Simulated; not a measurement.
# Sn on the Al site in AlAs: how the atoms around it move

Sn on the Al site in AlAs, a crystal with space group F4̄3m: charge state +1, in a supercell of 54 atoms. The atoms were relaxed with r²SCAN.

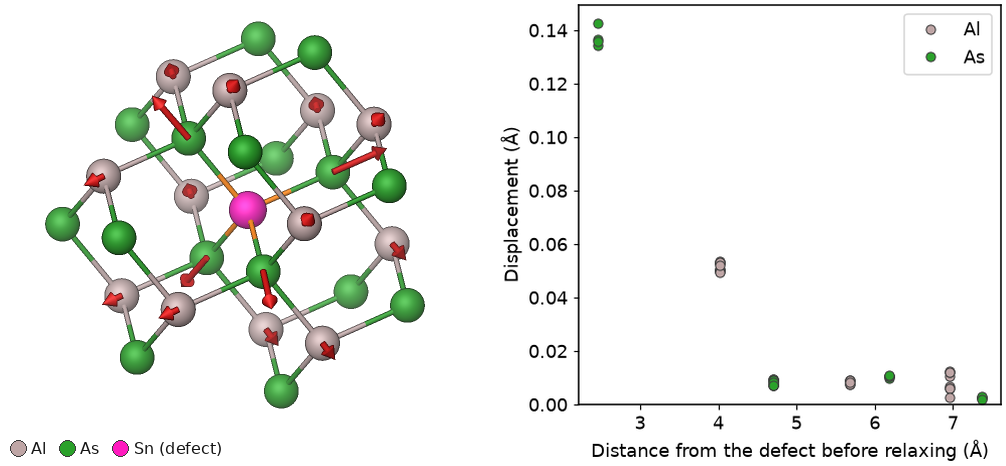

Left: the surroundings of the defect before relaxing, with arrows 11 times as long as the displacements. Right: how far each other atom moves.

The nearest neighbours of the Sn atom are four As. Their distance from it grows from 2.46 to 2.59 Å on average. The largest displacement of another atom is 0.14 Å; beyond 6.0 Å, half the shortest distance between a defect and its periodic image, no atom moves by more than 0.02 Å.

Run time: 3.3 min on 4 threads of Intel Xeon 6975P-C (Granite Rapids), shared host (relaxation of atoms, r2SCAN, Al26SnAs27, 54 atoms, charge +1, k-mesh 2×2×2, cutoff 500 eV).
